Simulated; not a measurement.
## Polarisability and absorbance of two-dimensional MnBr2 (model structure)

Wanted: the polarisability per area and the absorbance of a MnBr2 (model structure) sheet. The cell was made here by substitution or stacking, whether or not such a phase is known.

Method: DFT, PBE+U, plane-wave PAW, default files, scalar-relativistic, independent-particle optical response without local fields.

## 1. The structure

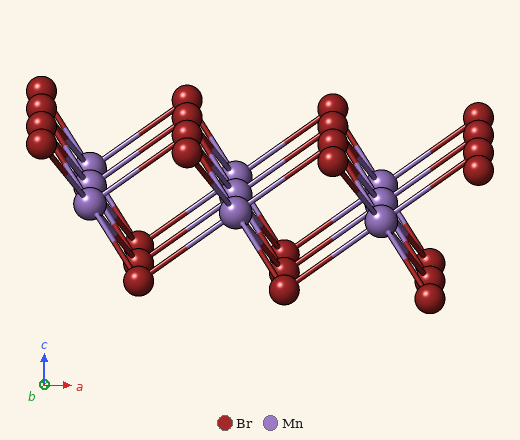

Start, viewed nearly edge on; bromine red, manganese light purple. 3×3×1 cells are drawn. Bonds to atoms that aren't drawn are left out. Some periodic images of atoms are drawn too.

The cell holds 3 atoms: 2 Br and 1 Mn. Cell: a = 3.819 Å, b = 3.819 Å, c = 30.061 Å, α = 90.0°, β = 90.0°, γ = 120.0°. All I replaced by Br in a single layer of MnI2. Vacuum lies along c. The height across the vacuum is the one that the program set for its solve, not the one typed.

## 2. Relaxation

Spectra hang on bond lengths, so the cell is first brought to its minimum.

This step: DFT, PBE+U, plane-wave PAW, default files, scalar-relativistic, relaxation.

The input, input.yaml:

```yaml
crystal:
  lattice:
    - [3.81882014, 0.0, 0.0]
    - [-1.90941007, 3.30719526, 0.0]
    - [0.0, 0.0, 19.41]
  atoms:
    - { symbol: Br, position: [0.0, 0.0, 0.58063707] }
    - { symbol: Br, position: [0.66666667, 0.33333333, 0.41936293] }
    - { symbol: Mn, position: [0.33333333, 0.66666667, 0.5], spin: 4.0 }
  periodic: [true, true, false]
magnetization:
  spin_polarized: true
kpoints:
  mp_grid: { grid: [8, 8, 1] }
scf:
  occupations: { method: fermi_dirac, width: 0.05 }
hamiltonian:
  xc: pbe
  pseudopotentials: { kind: paw }
  hubbard: [{ species: Mn, l: d, u_eff: 3.9 }]
output:
  forces: true
  stress: true
relax:
  f_tol: 0.02
  max_steps: 50
  cell: {}
```

Command:

```
> dft run input.yaml --threads 4 --pin off --max-ram 8192MiB --backend cpu --events-out ev --progress --plain --runs-dir out
```

Numbers of over 12 decimals in the logs are rounded to 6 here.

The program printed:

```text
Warning: crystal.periodic: the lattice vector that does not repeat stood 0.000° off the slab's normal, 19.410 Å along it as the deck builds it. The run solves the slab on a vector along the normal, 30.061 Å long, with every atom where it was (on the deck's vector they left 16.28 Å outside them, and the widest stretch free of ions among them is 1.57 Å). A fractional position that the run reports is one of the run's ce [...]
crystal.periodic: the lattice vector that does not repeat stood 0.000° off the slab's normal, 19.410 Å along it as the deck builds it. The run solves the slab on a vector along the normal, 30.061 Å long, with every atom where it was (on the deck's vector they left 16.28 Å outside them, and the widest stretch free of ions among them is 1.57 Å). A fractional position that the run reports is one of the run's cell, which [...]
Br: projections on atomic orbitals take those of the free atom [Ar 3d10] 4s2 4p5, of charge +0.00 (hamiltonian.pseudopotentials.projection_atoms); the dataset's partial waves leave at most 2.8e-6 of an orbital's norm unspanned inside its sphere
Mn: projections on atomic orbitals take those of the free atom [Ne] 3s2 3p6 3d5 4s2, of charge +0.00 (hamiltonian.pseudopotentials.projection_atoms); the dataset's partial waves leave at most 9.0e-7 of an orbital's norm unspanned inside its sphere
Engine: dft, x86_64-unknown-linux-gnu
Pseudopotentials: kind: paw
Pseudopotential: Br, paw, valence charge 7, recommended cutoff 420 eV (normal), Br.paw
Pseudopotential: Mn, paw, valence charge 15, recommended cutoff 420 eV (normal), Mn.paw
Functional definition: PBE
  parameter kappa = 0.804
  parameter beta = 0.066725
  exchange = pbe_x(kappa = kappa, mu = beta*pi^2/3)
  correlation = pbe_c(beta = beta)
Crystal: 3 atoms, lattice volume = 379.654 Å³
Basis set: ecut = 420 eV, 7445 PW (Γ), exchange–correlation on 54×54×432 points (8 copies of the dense FFT grid, shifted against one another)
Bands: 21, of which v1, the nominal top of the filled ones, is band 15 counted from 1 (14 counted from 0)
Symmetry: 12 space group operations
Space group: P-3m1 (ITA 164), of the structure as read, at distance tolerance 7.2e-5 Å
Magnetic group: BNS 164.85 (UNI 1315), of the structure as read, at distance tolerance 7.2e-5 Å
k-points: 10 of 64
Non-local potential: Br, projectors of the file, l = 0: 2, l = 1: 2, l = 2: 2
Non-local potential: Mn, projectors of the file, l = 0: 3, l = 1: 2, l = 2: 3, l = 3: 1
PAW form: soft (Blöchl's): semilocal exchange-correlation on the pseudo side does not see the compensation charge
PAW one-centre angular grid: Br, 110 points (default); XC on 64 Gauss nodes
PAW one-centre angular grid: Mn, 590 points (default); XC on 64 Gauss nodes
Initial density: superposition of atomic densities (neutral atoms: chi_scale 0, normalization atom)
Starting moments: Σ|m| = 4 μB on 1 of 3 sites
Initial wavefunctions: pseudopotential atomic-orbital guess
Functional: x = pbe(κ = 0.804, μ = 0.219515), c = pbe(β = 0.066725)
iter 1 solved again at ethr=1.74e-3 eV; its pass at ethr=3.10e-3 eV (dr2=5.05e-1 eV) is discarded
SCF iter   1: F=—  HF=-9466.712350 eV  |F-HF|=—  |Δ(HF+E_count)|=         —  Δρ=2.28e-2 (↑2.28e-2 ↓1.58e-2)  dr2=4.85e-1  dr2_m=1.21e0  M=5.000 μB ∫|m|=5.001 μB  β_m=1.00  ethr=1.74e-3  ⟨swp⟩=1.0  Hψ=4207  notcnv=0
preconditioner: auto → none  [insulator: Δε(μ)=2.681 eV  Ē_g=10.310 eV  σ=0.050 eV  W_gap=1.00  n_scr=16 (ndim 8)  ℏωp=8.7 eV  f_vac=0.765  D(μ)=0.00/eV (n_scr^D=0)  ε∞_Penn≈1.7]
SCF iter   2: F=—  HF=-9466.698655 eV  |F-HF|=—  |Δ(HF+E_count)|=   1.37e-2  Δρ=3.41e-3 (↑3.41e-3 ↓3.29e-3)  dr2=1.35e-1  dr2_m=1.00e-3  M=5.000 μB ∫|m|=5.001 μB  β_m=1.00  ethr=1.67e-3  ⟨swp⟩=3.2  Hψ=826  notcnv=0
SCF iter   3: F=—  HF=-9466.836550 eV  |F-HF|=—  |Δ(HF+E_count)|=   1.38e-1  Δρ=1.19e-3 (↑1.15e-3 ↓1.19e-3)  dr2=1.15e-2  dr2_m=3.99e-5  M=5.000 μB ∫|m|=5.001 μB  β_m=1.00  ethr=4.66e-4  ⟨swp⟩=3.8  Hψ=1078  notcnv=0
SCF iter   4: F=—  HF=-9466.912300 eV  |F-HF|=—  |Δ(HF+E_count)|=   7.58e-2  Δρ=4.16e-4 (↑4.13e-4 ↓4.16e-4)  dr2=1.47e-3  dr2_m=1.24e-4  M=5.000 μB ∫|m|=5.001 μB  β_m=1.00  ethr=3.96e-5  ⟨swp⟩=2.6  Hψ=780  notcnv=0
SCF iter   5: F=—  HF=-9466.947556 eV  |F-HF|=—  |Δ(HF+E_count)|=   3.53e-2  Δρ=2.94e-4 (↑2.94e-4 ↓1.65e-4)  dr2=1.87e-4  dr2_m=1.33e-4  M=5.000 μB ∫|m|=5.001 μB  β_m=1.00  ethr=5.07e-6  ⟨swp⟩=2.4  Hψ=803  notcnv=0
SCF iter   6: F=—  HF=-9466.965521 eV  |F-HF|=—  |Δ(HF+E_count)|=   1.80e-2  Δρ=1.30e-4 (↑1.30e-4 ↓8.95e-5)  dr2=1.68e-5  dr2_m=3.56e-5  M=5.000 μB ∫|m|=5.001 μB  β_m=1.00  ethr=6.45e-7  ⟨swp⟩=2.9  Hψ=870  notcnv=0
SCF iter   7: F=—  HF=-9466.975064 eV  |F-HF|=—  |Δ(HF+E_count)|=   9.54e-3  Δρ=9.34e-5 (↑9.34e-5 ↓6.55e-5)  dr2=8.08e-6  dr2_m=1.89e-5  M=5.000 μB ∫|m|=5.001 μB  β_m=0.30  ethr=5.79e-8  ⟨swp⟩=2.8  Hψ=856  notcnv=0
Mixer restart at iter 7: flushing history
spin-set hold released at iteration 7 (site moments contracting): the magnetisation degrees of freedom join the quasi-Newton model from the next iteration; the mixer history was flushed
SCF iter   8: F=—  HF=-9466.980171 eV  |F-HF|=—  |Δ(HF+E_count)|=   5.11e-3  Δρ=1.22e-4 (↑1.22e-4 ↓9.05e-5)  dr2=8.23e-6  dr2_m=3.72e-5  M=5.000 μB ∫|m|=5.001 μB  β_m=0.65  ethr=2.79e-8  ⟨swp⟩=2.6  Hψ=793  notcnv=0
SCF iter   9: F=—  HF=-9466.985343 eV  |F-HF|=—  |Δ(HF+E_count)|=   5.17e-3  Δρ=6.83e-5 (↑4.67e-5 ↓6.83e-5)  dr2=3.26e-6  dr2_m=1.11e-5  M=5.000 μB ∫|m|=5.001 μB  β_m=0.76  ethr=2.79e-8  ⟨swp⟩=3.1  Hψ=1093  notcnv=0
SCF iter  10: F=—  HF=-9466.985349 eV  |F-HF|=—  |Δ(HF+E_count)|=   6.04e-6  Δρ=3.27e-5 (↑3.27e-5 ↓1.35e-5)  dr2=5.38e-6  dr2_m=1.48e-6  M=5.000 μB ∫|m|=5.001 μB  β_m=0.70  ethr=1.13e-8  ⟨swp⟩=2.6  Hψ=853  notcnv=0
SCF iter  11: F=—  HF=-9466.985347 eV  |F-HF|=—  |Δ(HF+E_count)|=   1.26e-6  Δρ=5.23e-6 (↑5.19e-6 ↓5.23e-6)  dr2=1.42e-6  dr2_m=3.21e-8  M=5.000 μB ∫|m|=5.001 μB  β_m=0.58  ethr=1.13e-8  ⟨swp⟩=2.5  Hψ=755  notcnv=0
SCF iter  12: F=—  HF=-9466.985347 eV  |F-HF|=—  |Δ(HF+E_count)|=   2.89e-7  Δρ=4.86e-6 (↑4.86e-6 ↓3.32e-6)  dr2=2.07e-7  dr2_m=5.44e-9  M=5.000 μB ∫|m|=5.001 μB  β_m=0.45  ethr=4.91e-9  ⟨swp⟩=2.8  Hψ=626  notcnv=0
SCF iter  13: F=-9466.985347 eV  HF=-9466.985347 eV  |F-HF|=6.39e-9  |Δ(HF+E_count)|=   6.50e-8  Δρ=1.05e-6 (↑1.05e-6 ↓8.12e-7)  dr2=7.96e-9  dr2_m=7.82e-10  M=5.000 μB ∫|m|=5.001 μB  ethr=3.45e-10  ⟨swp⟩=5.2  Hψ=1432  notcnv=0
SCF 1 converged in 13 iterations: F = -9466.985347 eV  dr2 = 7.96e-9
[...]
E_hartree    = 18457.941584
  E_xc         = -638.007686
  E_vxc        = -346.327766  (∫ρ·V_xc dr)
  E_hubbard    = 0.442031  (on-site DFT+U / exact-exchange correction)
  E_vhub       = -9.313494  (the Hubbard potential's part of the band-sum identity)
  E_paw        = -5801.247507  (= ΣΔE_a)
  E_vpaw       = -333.576774  (= ΣTr[D̂ρ^β])
  E_aug_tail   = -0.000010  (compensation charges beyond the density's cutoff)
  E_ewald      = 15476.560088
  E_smearing   = -0.000000  (= −TS)
  E_closure    = 0.000000  (closes the sum)
  Σ components = -9467.021048   (vs F -9467.021048, Δ=0.00e0)
--- Forces (eV/Å), atoms counted from 1 ---
  atom   1  Br    -0.00000000    -0.00000000     0.00285404
  atom   2  Br     0.00000000     0.00000000    -0.00285404
  atom   3  Mn    -0.00000000     0.00000000     0.00000000
  max |Σ_I F_I| component: 1.85e-17 eV/Å
--- 2D stress c σ (N/m, compression-positive) ---
        0.007483       0.000000      -0.000000
        0.000000       0.007483       0.000000
       -0.000000       0.000000       0.000000
  P = ½ c Tr σ = 0.0075 N/m
Occupation matrices written to <dir>
--- The result so far, ahead of a search for a lower minimum behind the relaxation; the run's own can be another ---
--- Relaxed structure (5 steps of the walk, 4 accepted, 1 SCFs on fresh bases) ---
  F+E_penalty+E_count = -9467.02104780 eV   max|allowed force component| = 2.854e-3 eV/Å   (the final SCF, on the basis selected at the relaxed cell)
  cell:  # Å, volume = 404.7150 Å³
    - [3.942848, 0, 0]
    - [-1.971424, 3.414607, 0]
    - [0, 0, 30.0606621148]
  atoms:
    - { symbol: Br, position: [8.497572550346903e-19, 0, 0.373456] }
    - { symbol: Br, position: [0.666667, 0.333333, 0.272239] }
    - { symbol: Mn, position: [0.333333, 0.666667, 0.322847] }
--- Search for a lower minimum behind the relaxation: the rows below count on from the relaxation's ---
iter 1 solved again at ethr=1.94e-3 eV; its pass at ethr=3.10e-3 eV (dr2=5.64e-1 eV) is discarded
SCF iter   1: F=—  HF=-9466.431330 eV  |F-HF|=—  |Δ(HF+E_count)|=         —  Δρ=2.03e-2 (↑2.03e-2 ↓1.46e-2)  dr2=5.42e-1  dr2_m=1.03e0  M=5.000 μB ∫|m|=5.000 μB  β_m=1.00  ethr=1.94e-3  ⟨swp⟩=1.0  Hψ=4047  notcnv=0
preconditioner: auto → none  [insulator: Δε(μ)=2.912 eV  Ē_g=10.161 eV  σ=0.050 eV  W_gap=1.00  n_scr=16 (ndim 8)  ℏωp=8.5 eV  f_vac=0.769  D(μ)=0.00/eV (n_scr^D=0)  ε∞_Penn≈1.7]
SCF iter   2: F=—  HF=-9466.385973 eV  |F-HF|=—  |Δ(HF+E_count)|=   4.54e-2  Δρ=3.48e-3 (↑2.98e-3 ↓3.48e-3)  dr2=1.46e-1  dr2_m=1.22e-3  M=5.000 μB ∫|m|=5.001 μB  β_m=1.00  ethr=1.87e-3  ⟨swp⟩=2.1  Hψ=721  notcnv=0
SCF iter   3: F=—  HF=-9466.713946 eV  |F-HF|=—  |Δ(HF+E_count)|=   3.28e-1  Δρ=1.33e-3 (↑1.21e-3 ↓1.33e-3)  dr2=1.55e-2  dr2_m=7.00e-5  M=5.000 μB ∫|m|=5.001 μB  β_m=1.00  ethr=5.03e-4  ⟨swp⟩=3.6  Hψ=1094  notcnv=0
SCF iter   4: F=—  HF=-9466.872879 eV  |F-HF|=—  |Δ(HF+E_count)|=   1.59e-1  Δρ=6.84e-4 (↑6.84e-4 ↓6.10e-4)  dr2=3.69e-3  dr2_m=1.29e-4  M=5.000 μB ∫|m|=5.001 μB  β_m=1.00  ethr=5.34e-5  ⟨swp⟩=2.3  Hψ=727  notcnv=0
SCF iter   5: F=—  HF=-9466.946207 eV  |F-HF|=—  |Δ(HF+E_count)|=   7.33e-2  Δρ=2.08e-4 (↑2.08e-4 ↓1.72e-4)  dr2=2.74e-4  dr2_m=4.25e-5  M=5.000 μB ∫|m|=5.001 μB  β_m=1.00  ethr=1.27e-5  ⟨swp⟩=2.2  Hψ=733  notcnv=0
SCF iter   6: F=—  HF=-9466.983129 eV  |F-HF|=—  |Δ(HF+E_count)|=   3.69e-2  Δρ=1.13e-4 (↑1.13e-4 ↓5.90e-5)  dr2=2.31e-5  dr2_m=2.19e-5  M=5.000 μB ∫|m|=5.001 μB  β_m=0.30  ethr=9.44e-7  ⟨swp⟩=3.1  Hψ=846  notcnv=0
Mixer restart at iter 6: flushing history
spin-set hold released at iteration 6 (site moments contracting): the magnetisation degrees of freedom join the quasi-Newton model from the next iteration; the mixer history was flushed
SCF iter   7: F=—  HF=-9467.002296 eV  |F-HF|=—  |Δ(HF+E_count)|=   1.92e-2  Δρ=1.26e-4 (↑1.26e-4 ↓8.20e-5)  dr2=1.43e-5  dr2_m=3.65e-5  M=5.000 μB ∫|m|=5.001 μB  β_m=0.65  ethr=7.95e-8  ⟨swp⟩=2.5  Hψ=807  notcnv=0
SCF iter   8: F=—  HF=-9467.021064 eV  |F-HF|=—  |Δ(HF+E_count)|=   1.88e-2  Δρ=8.74e-5 (↑8.74e-5 ↓4.55e-5)  dr2=7.85e-5  dr2_m=1.26e-5  M=5.000 μB ∫|m|=5.001 μB  β_m=0.64  ethr=4.94e-8  ⟨swp⟩=3.4  Hψ=1118  notcnv=0
SCF iter   9: F=—  HF=-9467.021062 eV  |F-HF|=—  |Δ(HF+E_count)|=   2.01e-6  Δρ=5.75e-5 (↑2.14e-5 ↓5.75e-5)  dr2=5.99e-5  dr2_m=1.90e-6  M=5.000 μB ∫|m|=5.001 μB  β_m=0.53  ethr=4.94e-8  ⟨swp⟩=3.2  Hψ=898  notcnv=0
SCF iter  10: F=—  HF=-9467.021047 eV  |F-HF|=—  |Δ(HF+E_count)|=   1.47e-5  Δρ=2.37e-5 (↑2.37e-5 ↓1.39e-5)  dr2=4.01e-7  dr2_m=1.29e-6  M=5.000 μB ∫|m|=5.001 μB  β_m=0.70  ethr=4.94e-8  ⟨swp⟩=3.0  Hψ=833  notcnv=0
SCF iter  11: F=—  HF=-9467.021048 eV  |F-HF|=—  |Δ(HF+E_count)|=   5.09e-7  Δρ=8.00e-6 (↑8.00e-6 ↓4.57e-6)  dr2=4.95e-7  dr2_m=1.56e-8  M=5.000 μB ∫|m|=5.001 μB  β_m=0.55  ethr=3.45e-10  ⟨swp⟩=3.9  Hψ=1153  notcnv=0
SCF iter  12: F=-9467.021048 eV  HF=-9467.021048 eV  |F-HF|=1.36e-10  |Δ(HF+E_count)|=   1.97e-7  Δρ=5.60e-7 (↑5.28e-7 ↓5.60e-7)  dr2=1.46e-9  dr2_m=7.75e-10  M=5.000 μB ∫|m|=5.001 μB  ethr=3.45e-10  ⟨swp⟩=1.5  Hψ=1227  notcnv=0
SCF 1 converged in 12 iterations: F = -9467.021048 eV  dr2 = 1.46e-9
a single-point calculation of the run's input, under the relaxation's own `scf.mixing.negative_modes` where the relaxation goes by `scf.lower_state_search: light` itself or types `scf.max_iter`, was made at the relaxed geometry, from the atoms, in 12 SCF iterations in all. It converged +0.0 meV from the relaxation's final energy, with moments (0.05, 0.05, 4.59 Bohr magnetons, atom by atom), which does not count as lower, and the relaxation's result stands. No further magnetic order was relaxed to its end, and one can end lower (see `relax.adjacent_minimum`).
SCF converged after 7 iterations
Magnetization: 5.0000 μB (17.0000 up, 12.0000 down)
Absolute magnetization: 5.0012 μB (∫|ρ↑−ρ↓|, with the PAW one-centre terms)
Spin contamination: 0.0099 ħ² per cell (⟨S²⟩ above its minimum at these occupations)
Per-site moments (μB) at R_I (Å): [(0.048412, 1.129409), (0.048412, 1.129409), (4.592341, 1.129409)]
Free energy (F): -9467.021048 eV
Harris-Foulkes:  -9467.021048 eV  (|F-HF|=1.06e-10)
Internal energy: -9467.021048 eV  (E = F + TS)
E sigma→0 (E₀):  -9467.021048 eV
Fermi energy:    -5.003250 eV
--- Per-component energies (eV) ---
  E_band       = -736.044266
  E_kinetic    = 561.887691
  E_local      = -37919.361649  (includes V_loc(G=0)·N_el)
  E_nonlocal   = 394.764410
  E_hartree    = 18457.941584
  E_xc         = -638.007686
  E_vxc        = -346.327766  (∫ρ·V_xc dr)
  E_hubbard    = 0.442031  (on-site DFT+U / exact-exchange correction)
  E_vhub       = -9.313494  (the Hubbard potential's part of the band-sum identity)
  E_paw        = -5801.247507  (= ΣΔE_a)
  E_vpaw       = -333.576774  (= ΣTr[D̂ρ^β])
  E_aug_tail   = -0.000010  (compensation charges beyond the density's cutoff)
  E_ewald      = 15476.560088
  E_smearing   = -0.000000  (= −TS)
  E_closure    = 0.000000  (closes the sum)
  Σ components = -9467.021048   (vs F -9467.021048, Δ=0.00e0)
--- Forces (eV/Å), atoms counted from 1 ---
  atom   1  Br    -0.00000000    -0.00000000     0.00285404
  atom   2  Br     0.00000000     0.00000000    -0.00285404
  atom   3  Mn    -0.00000000     0.00000000     0.00000000
  max |Σ_I F_I| component: 1.85e-17 eV/Å
--- 2D stress c σ (N/m, compression-positive) ---
        0.007483       0.000000      -0.000000
        0.000000       0.007483       0.000000
       -0.000000       0.000000       0.000000
  P = ½ c Tr σ = 0.0075 N/m
--- Relaxed structure (5 steps of the walk, 4 accepted, 1 SCFs on fresh bases) ---
  F+E_penalty+E_count = -9467.02104780 eV   max|allowed force component| = 2.854e-3 eV/Å   (the final SCF, on the basis selected at the relaxed cell)
  cell:  # Å, volume = 404.7150 Å³
    - [3.942848, 0, 0]
    - [-1.971424, 3.414607, 0]
    - [0, 0, 30.0606621148]
  atoms:
    - { symbol: Br, position: [8.497572550346903e-19, 0, 0.373456] }
    - { symbol: Br, position: [0.666667, 0.333333, 0.272239] }
    - { symbol: Mn, position: [0.333333, 0.666667, 0.322847] }
```

Run time: 32 s. Hardware: 4 threads of Intel Xeon Platinum 8259CL at 2.50GHz (Skylake/Cascade Lake), shared host; peak memory 0.85 GiB; 1.8 min of CPU time.

With the open boundary the program solves in a cell lengthened to 30.1 Å along the normal; volumes below are of that cell.

Step by step:

| step | energy less that of the first step (eV) | largest force component (eV/Å) | volume (Å³) |
| --- | --- | --- | --- |
| 1 | 0.0000 | 0.0585 | 379.65 |
| 2 | -0.0281 | 0.0083 | 393.11 |
| 3 | -0.0342 | 0.0631 | 404.39 |
| 4 | -0.0247 | 0.2190 | 408.67 |
| 5 | -0.0350 | 0.0029 | 404.72 |
| 6* | -0.0357 | 0.0029 | 404.72 |
| 6* | -0.0357 | 0.0029 | 404.72 |

Relaxation steps marked * repeat the geometry before them on a plane-wave basis chosen anew for their cell, so energy and pressure can jump there. Relaxation step 4 was tried and not accepted.

The run keeps the 12 symmetry operations that it works with, so distortions that break them were not tested.

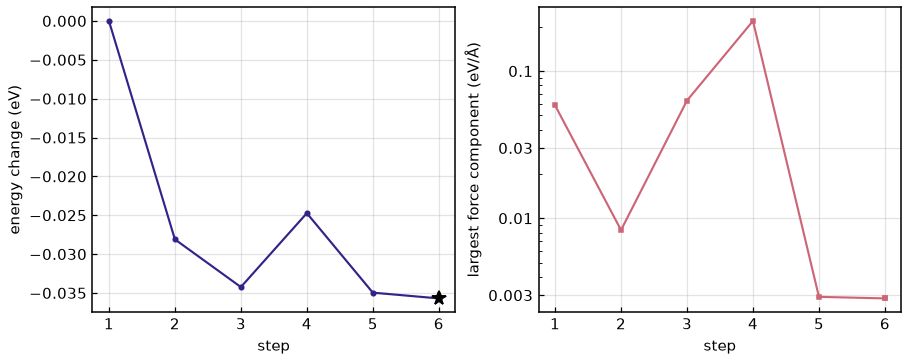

Energy and largest force along the relaxation. Stars mark steps on a basis chosen anew.

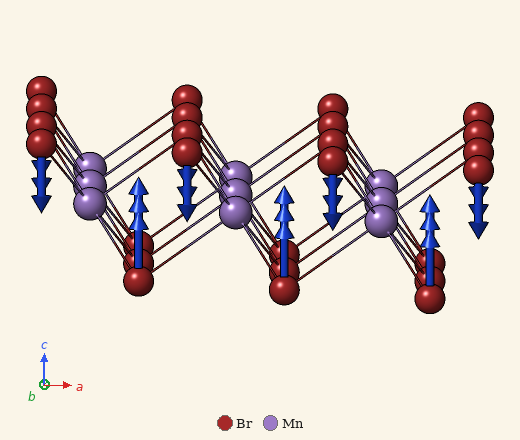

Displacements in the relaxation, exaggerated, measured against the changing cell; the longest in the cell stands for 0.04 Å. Bonds to atoms that aren't drawn are left out. 3×3×1 cells are drawn. Some periodic images of atoms are drawn too.

| cell as run | before | after | change |
| --- | --- | --- | --- |
| a (Å) | 3.819 | 3.943 | +3.2 % |
| b (Å) | 3.819 | 3.943 | +3.2 % |

The atoms that moved most (Å, along periodic axes as changes of fractional coordinates times the final cell, across vacuum about the mean position):

| atom | dx | dy | dz | length |
| --- | --- | --- | --- | --- |
| Br1 | 0.000 | 0.000 | -0.044 | 0.044 |
| Br2 | 0.000 | 0.000 | 0.044 | 0.044 |

Final coordinates:

```xyz
3
Lattice="3.9428 0.0000 0.0000 -1.9714 3.4146 0.0000 0.0000 0.0000 30.0607" Properties=species:S:1:pos:R:3
Br    0.0000    0.0000   11.2263
Br    1.9714    1.1382    8.1837
Mn    0.0000    2.2764    9.7050
```

The relaxation ends with a largest force component of 0.0029 eV/Å.

(Continued in part 2 of 2.)

[Logs are printed without paths, hosts, clocks, repeated set-up lines and the standing remarks that a program may print on its own settings, such as how far it seeks lower states.]

[Hosts, paths, dates, database ids (printed as entryN), source tags and the programs' standing remarks are cut or masked in the printed files.]
